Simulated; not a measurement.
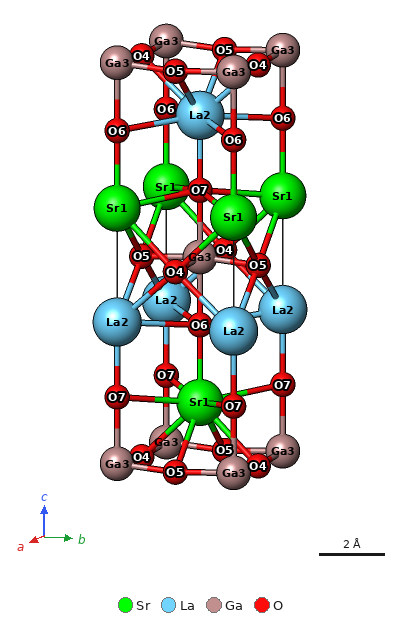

Fig. 1: The input geometry (ball-and-stick view of the cell 2 times as large as that of the calculation, set on its symmetry axes, seen slightly off an axis; atoms are numbered from 1 in the order of the input).

Run report: SrLaGaO$_{4}$, single-point calculation

System: SrLaGaO$_{4}$ (7 atoms in the cell).
Method: DFT PBE, scalar-relativistic, plane waves, PAW, no spin polarisation.

The structure derives from a Materials Project entry. Figures and captions count atoms from 1; the log counts them from 0 in places.

Input:
```yaml
crystal:
  lattice:
    - [0.0, -3.899866, 0.0]
    - [3.899866, 0.0, 0.0]
    - [-1.949933, 1.949933, 6.295103]
  atoms:
    - { symbol: Sr, position: [0.641764, 0.641764, 0.283528] }
    - { symbol: La, position: [0.35792, 0.35792, 0.71584] }
    - { symbol: Ga, position: [0.00459, 0.00459, 0.00918] }
    - { symbol: O, position: [0.994913, 0.494913, 0.989826] }
    - { symbol: O, position: [0.494913, 0.994913, 0.989826] }
    - { symbol: O, position: [0.835076, 0.835076, 0.670152] }
    - { symbol: O, position: [0.170824, 0.170824, 0.341648] }
basis:
  ecutwfc: 420
  fft_grid_basis: typed
kpoints:
  mp_grid: { grid: [8, 8, 8] }
hamiltonian:
  xc: pbe
  pseudopotentials: { kind: paw }
scf:
  occupations: { method: gaussian, width: 0.05 }
  n_extra_bands: 7
output:
  forces: true
  stress: false
  eigenvalues: true
  bader: false
  write_density: false
  volumetric_format: npy
  band_densities:
    - { e_range: [-2.27, -1.66] }
    - { e_range: [1.66, 2.27] }
    - { e_range: [-8.77, -6.39] }
    - { e_range: [-6.39, -4.03] }
    - { e_range: [-8.78, -1.64] }
    - { e_range: [-16.28, -13.16] }
    - { e_range: [-19.76, -17.26] }
  dos:
    e_range: [-30, 8]
    de: 0.02
    method: { smearing: { sigma: 0.03, scheme: gaussian } }
    projected: { site_lists: { Ga: [Ga], La: [La], O: [O], Sr: [Sr] } }
checkpoint:
  read: start.run
  write: ck
  compress: false
  write_wavefunctions: false
  write_every: 100000
```

Hardware: 2 threads of Arm Neoverse N1, 98 GiB of memory available, shared host.

Run as:
```bash
dft run input.yaml --threads 2 --pin off --max-ram 4096MiB --backend cpu --events-out ev --progress --plain --runs-dir out
```

Log:
```
La: projections on atomic orbitals take those of the free atom [Kr 4d10] 4f0 5s2 5p6 5d1 6s2, of charge +0.00 (hamiltonian.pseudopotentials.projection_atoms); the dataset's partial waves leave at most 1.9e-5 of an orbital's norm unspanned inside its sphere
scf.n_extra_bands = 7 over 29 filled bands (N_el = 58.0): the run solves 36 bands
Engine: dft, aarch64-unknown-linux-gnu
Pseudopotentials: kind: paw
Pseudopotential: Sr, paw, valence charge 10, recommended cutoff 420 eV (normal), Sr.paw
Pseudopotential: La, paw, valence charge 11, recommended cutoff 420 eV (normal), La.paw
Pseudopotential: Ga, paw, valence charge 13, recommended cutoff 420 eV (normal), Ga.paw
Pseudopotential: O, paw, valence charge 6, recommended cutoff 420 eV (normal), O.paw
Functional definition: PBE
  parameter kappa = 0.804
  parameter beta = 0.06672455060314922
  exchange = pbe_x(kappa = kappa, mu = beta*pi^2/3)
  correlation = pbe_c(beta = beta)
Crystal: 7 atoms, lattice volume = 95.742 Å³
Basis set: ecut = 420 eV, 1905 PW (Γ), exchange–correlation on 54×54×96 points (8 copies of the dense FFT grid, shifted against one another)
Bands: 36, of which v1, the nominal top of the filled ones, is band 29 counted from 1 (28 counted from 0)
Symmetry: 8 space group operations
Space group: I4mm (ITA 107), of the structure as read, at distance tolerance 4.6e-5 Å
k-points: 59 of 512 (time reversal used)
Non-local potential: Sr, projectors of the file, l = 0: 3, l = 1: 2, l = 2: 2
Non-local potential: La, projectors of the file, l = 0: 3, l = 1: 2, l = 2: 2, l = 3: 3
Non-local potential: Ga, projectors of the file, l = 0: 2, l = 1: 2, l = 2: 3, l = 3: 1
Non-local potential: O, projectors of the file, l = 0: 2, l = 1: 2, l = 2: 1
PAW form: soft (Blöchl's): semilocal exchange-correlation on the pseudo side does not see the compensation charge
PAW one-centre angular grid: Sr, 110 points (default); XC on 64 Gauss nodes
PAW one-centre angular grid: La, 590 points (default); XC on 64 Gauss nodes
PAW one-centre angular grid: Ga, 590 points (default); XC on 64 Gauss nodes
PAW one-centre angular grid: O, 110 points (default); XC on 64 Gauss nodes
Initial density: read from a saved state, or passed on in memory by an earlier SCF of this step, an earlier step, the calling program or the single point that the run made first
Stability of the state it starts from, as read at its close in the unpolarized treatment: not read negative (Ritz values of 1 − χ₀K, real part plus size of imaginary part, from 1.1 to 1.3, by its mixing steps under the symmetry group of the SCF that read it)
Initial wavefunctions: pseudopotential atomic-orbital guess
Functional: x = pbe(κ = 0.804, μ = 0.2195149727645171), c = pbe(β = 0.06672455060314922)
iter 1 solved again at ethr=1.42e-7 eV; its pass at ethr=3.10e-3 eV (dr2=8.23e-5 eV) is discarded
SCF iter   1: F=—  HF=-15856.012017 eV  |F-HF|=—  |Δ(HF+E_count)|=         —  Δρ=1.20e-5  dr2=1.12e-7  ethr=1.42e-7  ⟨swp⟩=4.0  Hψ=17476  notcnv=0
preconditioner: auto → Resta (q_TF=auto, 2.510 Å⁻¹)  ε∞=5.4  [insulator: Δε(μ)=3.346 eV  Ē_g=13.330 eV  σ=0.050 eV  W_gap=1.00  n_scr=32 (ndim 8)  ℏωp=27.9 eV  f_vac=0.009  D(μ)=0.00/eV (n_scr^D=0)  ε∞_Penn≈5.4]
SCF iter   2: F=-15856.012017 eV  HF=-15856.012017 eV  |F-HF|=2.80e-8  |Δ(HF+E_count)|=   4.14e-8  Δρ=5.68e-6  dr2=3.19e-8  ethr=1.72e-10  ⟨swp⟩=4.8  Hψ=11717  notcnv=0
SCF 1 converged in 2 iterations: F = -15856.012017 eV  dr2 = 3.19e-8
  greatest PAW one-centre occupation: 0.998 electrons in one spin orbital (limit 2), on the Ga atom at site 2 (counted from 0), in its partial waves of l = 2
SCF converged after 2 iterations
Free energy (F): -15856.012017 eV
Harris-Foulkes:  -15856.012017 eV  (|F-HF|=2.80e-8)
Internal energy: -15856.012017 eV  (E = F + TS)
E sigma→0 (E₀):  -15856.012017 eV
Fermi energy:    11.226019 eV
--- Per-component energies (eV) ---
  E_band       = -35.112035
  E_kinetic    = 1257.452896
  E_local      = -4381.055700  (includes V_loc(G=0)·N_el)
  E_nonlocal   = 923.843418
  E_hartree    = 1794.283699
  E_xc         = -679.090690
  E_vxc        = -747.714867  (∫ρ·V_xc dr)
  E_paw        = -10742.698738  (= ΣΔE_a)
  E_vpaw       = -676.210152  (= ΣTr[D̂ρ^β])
  E_aug_tail   = 0.009615  (compensation charges beyond the density's cutoff)
  E_ewald      = -4028.756517
  E_smearing   = -0.000000  (= −TS)
  E_closure    = -0.000000  (closes the sum)
  Σ components = -15856.012017   (vs F -15856.012017, Δ=0.00e0)
--- Forces (eV/Å), atoms counted from 1 ---
  atom   1  Sr     0.00000000    -0.00000000     0.05257351
  atom   2  La    -0.00000000     0.00000000     0.03999200
  atom   3  Ga     0.00000000     0.00000000     0.08592482
  atom   4  O      0.00000000    -0.00000000    -0.01865234
  atom   5  O     -0.00000000     0.00000000    -0.01865234
  atom   6  O      0.00000000     0.00000000    -0.03860345
  atom   7  O      0.00000000    -0.00000000    -0.10254937
  max |Σ_I F_I| component: 3.28e-5 eV/Å
--- Band table (eV; the first three rows and the last of 59) ---
  k-point 0: bands = ["-22.7028", "-20.5734", "-8.4202", "-7.0039", "-6.6257", "-6.1954", "-4.7141", "-4.7141", "-4.2777", "-4.1415", "-4.1415", "-3.6101", "-2.9119", "-2.9024", "-2.9024", "-2.1265", "-1.9612", "5.2208", "5.2208", "6.1580", "7.2918", "7.7291", "8.4003", "8.4003", "8.8503", "8.8503", "9.3074", "9.3074", "9.3813", "13.3385", "13.4460", "14.2153", "14.2836", "14.5014", "14.5014", "14.5551"]
  k-point 1: bands = ["-22.7027", "-20.5738", "-8.4322", "-7.0040", "-6.6168", "-6.1627", "-4.7172", "-4.7172", "-4.3053", "-4.1377", "-4.1377", "-3.5837", "-2.9119", "-2.9023", "-2.9023", "-2.1794", "-1.9613", "5.2246", "5.2246", "6.2169", "7.3427", "7.7362", "8.3474", "8.3474", "8.8946", "8.8946", "9.2700", "9.3015", "9.3015", "13.2654", "13.5361", "14.2008", "14.2822", "14.4956", "14.4956", "14.5573"]
  k-point 2: bands = ["-22.7022", "-20.5746", "-8.4606", "-7.0040", "-6.5822", "-6.1023", "-4.7247", "-4.7247", "-4.3505", "-4.1288", "-4.1288", "-3.5306", "-2.9119", "-2.9021", "-2.9021", "-2.3122", "-1.9613", "5.2340", "5.2340", "6.3707", "7.4688", "7.7541", "8.2482", "8.2482", "8.9647", "8.9647", "9.0080", "9.2964", "9.2964", "13.1028", "13.6932", "14.1513", "14.2789", "14.4845", "14.4845", "14.5607"]
  k-point 58: bands = ["-22.6607", "-20.4664", "-7.4582", "-7.4582", "-6.5485", "-6.3148", "-4.9438", "-4.9438", "-4.5541", "-4.0630", "-4.0630", "-3.8422", "-3.2776", "-2.9481", "-2.9065", "-2.9065", "-2.8588", "2.4959", "6.5960", "7.8397", "7.8397", "8.0345", "8.4701", "8.4701", "9.1481", "9.2361", "9.2361", "9.4161", "9.4231", "14.1281", "14.1281", "14.3183", "14.3183", "14.3458", "14.4117", "14.5020"]
--- Band densities, each state counted as filled ---
  window                                       electrons  max residual (eV)  cut levels
  e_range: [-2.27, -1.66]                       5.433594             2.3e-6           0
  e_range: [1.66, 2.27]                         0.269531             3.7e-4           0
  e_range: [-8.77, -6.39]                       1.578125             2.2e-6           0
  e_range: [-6.39, -4.03]                       4.312500             2.3e-6           0
  e_range: [-8.78, -1.64]                      24.000000             2.3e-6           0
  e_range: [-16.28, -13.16]                    22.000000             1.2e-6           0
  e_range: [-19.76, -17.26]                     8.000000             2.0e-6           0
```

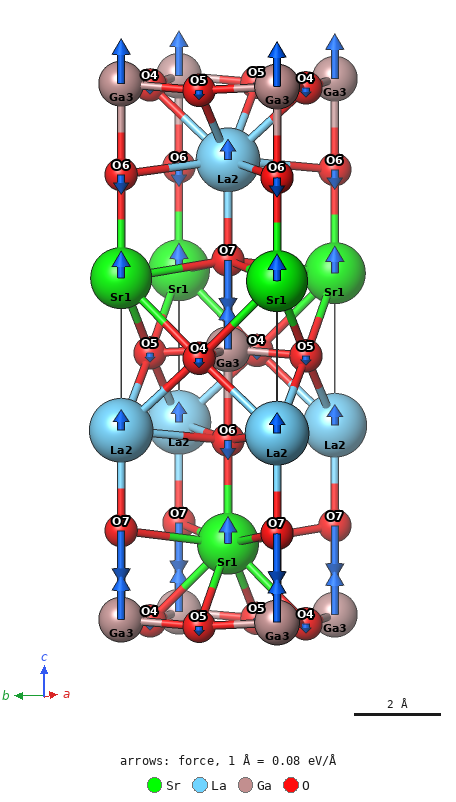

Fig. 2: Forces on the atoms as blue arrows (ball-and-stick view of the cell 2 times as large as that of the calculation, set on its symmetry axes, seen at an oblique angle; atoms are numbered from 1 in the order of the input). The largest act on O7 (0.10 eV/Å); Ga3 (0.09 eV/Å); Sr1 (0.05 eV/Å); La2 (0.04 eV/Å), among others. The geometry is not a stationary point of this energy.

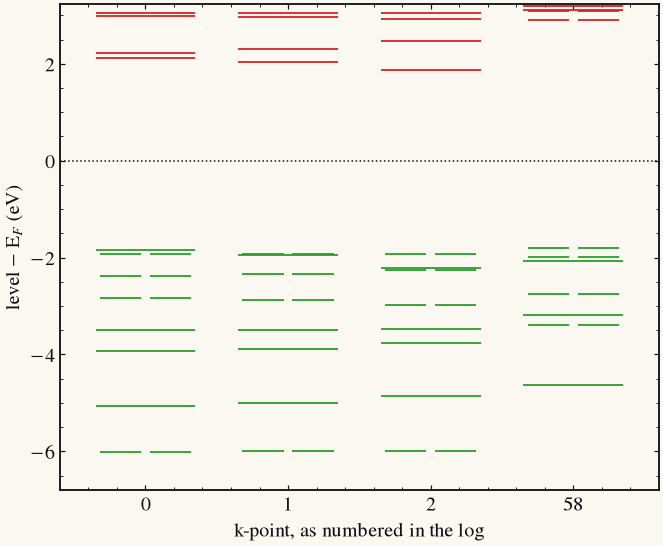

Fig. 3: Kohn–Sham levels near the Fermi level (dotted) at the few k-points that the log prints; levels within 0.02 eV of each other stand side by side. Among these points the highest filled and lowest empty levels are 3.68 eV apart; the gap on the full mesh, 3.35 eV, has an edge at a point that isn't printed.

Key numbers:

| quantity | value |
| --- | --- |
| outcome | converged |
| space group (tolerance 0.01 Å) | I4mm (107) |
| electrons treated | 58 |
| free energy | −15856.0120 eV |
| Fermi energy | 11.226 eV |
| gap on the k-point mesh | 3.35 eV |
| largest force (length of the vector) | 0.103 eV/Å |
| wall time | 20 s (CPU time 39 s) |
| peak memory | 0.46 GiB |
